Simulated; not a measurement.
# Single-point calculation of GaP

GaP (4 atoms in the cell), computed with DFT, PBE, plane waves, PAW, no spin polarisation.

The structure derives from a Materials Project entry. Figures and captions count atoms from 1; the log counts them from 0 in places.

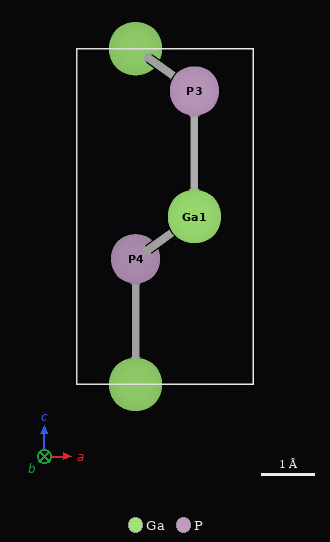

Figure 1. The structure (ball-and-stick view of the cell of the calculation, along the b axis; atoms are numbered from 1 in the order of the input). Near neighbours in the crystal (not all of them lie inside the picture): Ga has 4 P at 2.38 to 2.39 Å; P has 4 Ga at 2.38 to 2.39 Å.

Input file
```yaml
crystal:
  lattice:
    - [3.8881908494, 0.0, 0.0]
    - [-1.9440954247, 3.3672720504, 0.0]
    - [0.0, 0.0, 6.3987444622]
  atoms:
    - { symbol: Ga, position: [0.6666666667, 0.3333333333, 0.4999162267] }
    - { symbol: Ga, position: [0.3333333333, 0.6666666667, -8.37733e-05] }
    - { symbol: P, position: [0.6666666667, 0.3333333333, 0.8740837733] }
    - { symbol: P, position: [0.3333333333, 0.6666666667, 0.3740837733] }
basis:
  ecutwfc: 240.0
kpoints:
  mp_grid: { grid: [9, 9, 4] }
  band_path:
    path:
      - [[0.0, 0.0, 0.0], [0.5, 0.0, 0.0], [0.33333333, 0.33333333, 0.0], [0.0, 0.0, 0.0], [0.0, 0.0, 0.5], [0.5, 0.0, 0.5], [0.33333333, 0.33333333, 0.5], [0.0, 0.0, 0.5]]
      - [[0.5, 0.0, 0.5], [0.5, 0.0, 0.0]]
      - [[0.33333333, 0.33333333, 0.5], [0.33333333, 0.33333333, 0.0]]
    npoints: 14
hamiltonian:
  xc: pbe
scf:
  occupations: { method: fixed }
  n_extra_bands: 10
output:
  forces: true
  stress: true
  eigenvalues: true
  populations: true
  dos: { projected: true, de: 0.02, nscf_kmesh: { grid: [14, 14, 6] } }
  bader: true
  write_density: true
  write_potential: true
  elf: true
  volumetric_format: npy
```

Run on 1 thread of Intel Xeon @ 2.90GHz (Ice Lake), 12 GiB of memory available, shared host.

Launch command:
```bash
dft run input.yaml --threads 1 --pin off --max-ram 2560MiB --backend cpu --events-out ev --progress --plain --runs-dir out
```

The program's output
```
Warning: basis.ecutwfc = 240 eV is below the records' recommended 420 eV, and the density's cutoff is lower with it unless basis.ecutrho_ratio is high enough to keep the records' density cutoff: compare with a run at a higher cutoff
scf.n_extra_bands = 10 over 18 filled bands (N_el = 36.0): the run solves 28 bands
Engine: dft, x86_64-unknown-linux-gnu
Pseudopotentials: kind: paw
Pseudopotential: Ga, paw, valence charge 13, recommended cutoff 420 eV (normal), Ga.paw
Pseudopotential: P, paw, valence charge 5, recommended cutoff 420 eV (normal), P.paw
Functional definition: PBE
  parameter kappa = 0.804
  parameter beta = 0.06672455060314922
  exchange = pbe_x(kappa = kappa, mu = beta*pi^2/3)
  correlation = pbe_c(beta = beta)
Crystal: 4 atoms, lattice volume = 83.776 Å³
Basis set: ecut = 240 eV, 701 PW (Γ), exchange–correlation on 40×40×72 points (8 copies of the dense FFT grid, shifted against one another)
Bands: 28, of which v1, the nominal top of the filled ones, is band 18 counted from 1 (17 counted from 0)
Symmetry: 12 space group operations
Space group: P63mc (ITA 186), of the structure as read, at distance tolerance 4.4e-5 Å
k-points: 36 of 324 (time reversal used)
Non-local potential: Ga, projectors of the file, l = 0: 2, l = 1: 2, l = 2: 3, l = 3: 1
Non-local potential: P, projectors of the file, l = 0: 2, l = 1: 2, l = 2: 2
PAW form: soft (Blöchl's): semilocal exchange-correlation on the pseudo side does not see the compensation charge
PAW one-centre angular grid: Ga, 590 points (default); XC on 64 Gauss nodes
PAW one-centre angular grid: P, 110 points (default); XC on 64 Gauss nodes
Initial density: superposition of atomic densities (neutral atoms: chi_scale 0, normalization atom), corrected by the library's trained network
Initial wavefunctions: pseudopotential atomic-orbital guess
Functional: x = pbe(κ = 0.804, μ = 0.2195149727645171), c = pbe(β = 0.06672455060314922)
SCF iter   1: F=—  HF=-9075.459423 eV  |F-HF|=—  |Δ(HF+E_count)|=         —  Δρ=1.18e-2  dr2=4.74e-2  ethr=1.77e-3  ⟨swp⟩=5.2  Hψ=3730  notcnv=0  defer=277
preconditioner: auto → Resta (q_TF=auto, 2.370 Å⁻¹)  ε∞=3.3  [insulator: Δε(μ)=1.249 eV  Ē_g=16.183 eV  n_scr=22 (ndim 8)  ℏωp=24.3 eV  f_vac=0.036  ε∞_Penn≈3.3]
SCF iter   2: F=—  HF=-9074.881459 eV  |F-HF|=—  |Δ(HF+E_count)|=   5.78e-1  Δρ=1.32e-2  dr2=9.90e-2  ethr=1.32e-4  ⟨swp⟩=4.0  Hψ=2617  notcnv=0  defer=285
SCF iter   3: F=—  HF=-9074.872377 eV  |F-HF|=—  |Δ(HF+E_count)|=   9.08e-3  Δρ=6.62e-3  dr2=2.06e-2  ethr=1.32e-4  ⟨swp⟩=2.0  Hψ=1170  notcnv=0  defer=286
SCF iter   4: F=—  HF=-9074.863856 eV  |F-HF|=—  |Δ(HF+E_count)|=   8.52e-3  Δρ=4.38e-4  dr2=1.09e-4  ethr=5.71e-5  ⟨swp⟩=2.7  Hψ=1190  notcnv=0  defer=286
SCF iter   5: F=—  HF=-9074.863980 eV  |F-HF|=—  |Δ(HF+E_count)|=   1.24e-4  Δρ=1.72e-4  dr2=1.01e-5  ethr=3.04e-7  ⟨swp⟩=2.1  Hψ=1589  notcnv=0  defer=285
SCF iter   6: F=—  HF=-9074.863924 eV  |F-HF|=—  |Δ(HF+E_count)|=   5.58e-5  Δρ=1.61e-5  dr2=2.18e-7  ethr=2.80e-8  ⟨swp⟩=2.0  Hψ=1633  notcnv=0  defer=283
SCF iter   7: F=-9074.863925 eV  HF=-9074.863925 eV  |F-HF|=2.39e-8  |Δ(HF+E_count)|=   2.91e-7  Δρ=3.90e-6  dr2=1.91e-8  ethr=2.78e-10  ⟨swp⟩=15.4  Hψ=7834  notcnv=0
SCF 1 converged in 7 iterations: F = -9074.863925 eV  dr2 = 1.91e-8
  greatest PAW one-centre occupation: 0.993 electrons in one spin orbital (limit 2), on the Ga atom at site 1 (counted from 0), in its partial waves of l = 2
```

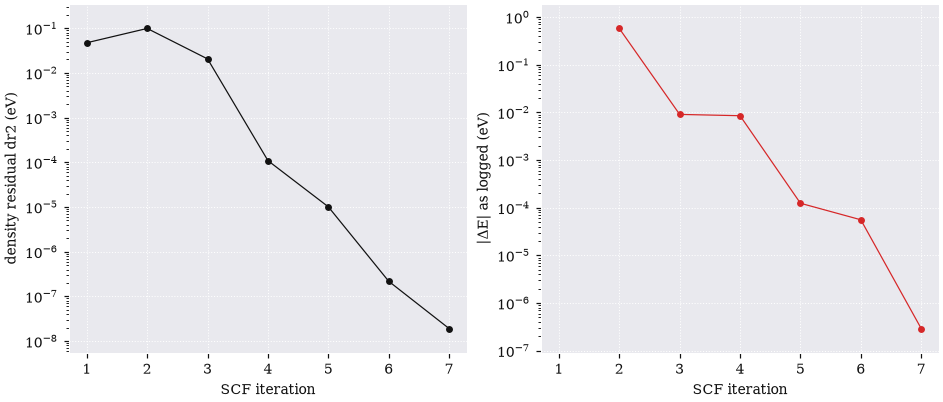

Figure 2. Convergence of the self-consistent field: density residual dr2 and size of the energy change against the SCF iteration. The residual comes down, with one marked jump up, by a factor of about 2, at step 2.

```
NSCF: frozen V_eff on 129 k-points
NSCF: frozen V_eff on 96 k-points
SCF converged after 7 iterations
Free energy (F): -9074.863925 eV
Harris-Foulkes:  -9074.863925 eV  (|F-HF|=2.39e-8)
Internal energy: -9074.863925 eV  (E = F + TS)
E sigma→0 (E₀):  -9074.863925 eV
Fermi energy:    6.718229 eV
--- Per-component energies (eV) ---
  E_band       = -157.409633
  E_kinetic    = 372.548540
  E_local      = -4468.074071  (includes V_loc(G=0)·N_el)
  E_nonlocal   = 960.520599
  E_hartree    = 2070.606038
  E_xc         = -259.810650
  E_vxc        = -235.724161  (∫ρ·V_xc dr)
  E_paw        = -5157.574257  (= ΣΔE_a)
  E_vpaw       = -927.819162  (= ΣTr[D̂ρ^β])
  E_aug_tail   = -0.075701  (compensation charges beyond the density's cutoff)
  E_ewald      = -2593.004422
  E_smearing   = -0.000000  (= −TS)
  E_closure    = 0.000000  (closes the sum)
  Σ components = -9074.863925   (vs F -9074.863925, Δ=0.00e0)
--- Forces (eV/Å), atoms counted from 1 ---
  atom   1  Ga     0.00000000     0.00000000     0.00009208
  atom   2  Ga     0.00000000    -0.00000000     0.00009208
  atom   3  P      0.00000000     0.00000000    -0.00010967
  atom   4  P      0.00000000    -0.00000000    -0.00010967
  max |Σ_I F_I| component: 3.52e-5 eV/Å
--- Stress (GPa, compression-positive) ---
       -0.003332      -0.000000       0.000000
        0.000000      -0.003332       0.000000
        0.000000       0.000000       0.001098
  P = ⅓ Tr σ = -0.0019 GPa (-0.019 kbar)
--- Band table (eV; the first three rows and the last of 36) ---
  k-point 0: bands = ["-9.2325", "-9.2103", "-9.2103", "-9.2035", "-9.2035", "-9.1991", "-9.1430", "-9.1430", "-9.1355", "-9.1355", "-5.5727", "-3.6702", "0.1702", "5.5290", "5.5290", "6.5564", "6.7182", "6.7182", "7.9877", "8.3562", "10.4187", "10.4187", "10.7951", "12.2476", "12.2476", "14.7307", "14.7307", "14.9690"]
  k-point 1: bands = ["-9.2826", "-9.2106", "-9.2106", "-9.1959", "-9.1959", "-9.1751", "-9.1390", "-9.1390", "-9.1155", "-9.1155", "-5.3831", "-4.1172", "0.9838", "4.9576", "5.6697", "5.6697", "6.5014", "6.5014", "8.1928", "9.2564", "10.6277", "10.6277", "10.9643", "11.8702", "11.8702", "14.8676", "15.2970", "15.2970"]
  k-point 2: bands = ["-9.1961", "-9.1961", "-9.1931", "-9.1931", "-9.1931", "-9.1931", "-9.1093", "-9.1093", "-9.1093", "-9.1093", "-4.8494", "-4.8494", "2.8041", "2.8041", "6.0487", "6.0487", "6.0487", "6.0487", "8.7733", "8.7733", "11.1751", "11.1751", "11.1751", "11.1751", "12.8301", "12.8301", "16.0898", "16.0898"]
  k-point 35: bands = ["-9.3272", "-9.3272", "-9.2697", "-9.2697", "-9.2576", "-9.2576", "-9.2115", "-9.2115", "-9.2109", "-9.2109", "-2.9911", "-2.9911", "0.1721", "0.1721", "2.9394", "2.9394", "5.0533", "5.0533", "9.1696", "9.1696", "11.5914", "11.5914", "12.9387", "12.9387", "14.6913", "14.6913", "14.8198", "14.8198"]
--- Löwdin populations: 4 sites ---
  site symbol       q [e]
     0     Ga     12.9383
     1     Ga     12.9383
     2      P      5.0069
     3      P      5.0069
  spilling = 0.003043 (of n_electrons = 36.000000)
--- Bader charges: 4 sites ---
  site symbol  charge [e]  shift [e]
     0     Ga      0.8556     0.0015
     1     Ga      0.8556     0.0015
     2      P     -0.8556     0.0015
     3      P     -0.8556     0.0015
  estimated error of the sums over rays = 4.7e-4 e
```

File bader_charges.tsv
```
# site	symbol	x_ang	y_ang	z_ang	partial_charge_e	electrons	volume_ang3	relative_density_drop	shared_charge_e	partial_wave_shift_e
# quadrature_error_electrons = 4.7e-4
0	Ga	1.9441	1.1224	3.1988	0.85557	30.14443	15.44	-	0.85557	0.00155
1	Ga	0.0000	2.2448	-0.0005	0.85557	30.14443	15.44	-	0.85557	0.00155
2	P	1.9441	1.1224	5.5930	-0.85558	15.85558	26.45	-	-0.85558	0.00155
3	P	0.0000	2.2448	2.3937	-0.85556	15.85556	26.45	-	-0.85556	0.00155
```

Summary

- outcome: converged
- space group (tolerance 0.01 Å): P6₃mc (186)
- electrons treated: 36
- free energy: −9074.8639 eV
- Fermi energy: 6.718 eV
- gap on the k-point mesh: 1.27 eV
- gap on the band path: 1.27 eV
- pressure: 0.00 GPa
- largest force (length of the vector): under 0.001 eV/Å
- wall time: 48 s
- peak memory: 0.38 GiB

Notes

These settings are looser than, or depart from, a standard set-up, so the numbers are not reference values for this system. Warnings of the run: the cutoff is below the recommended one.
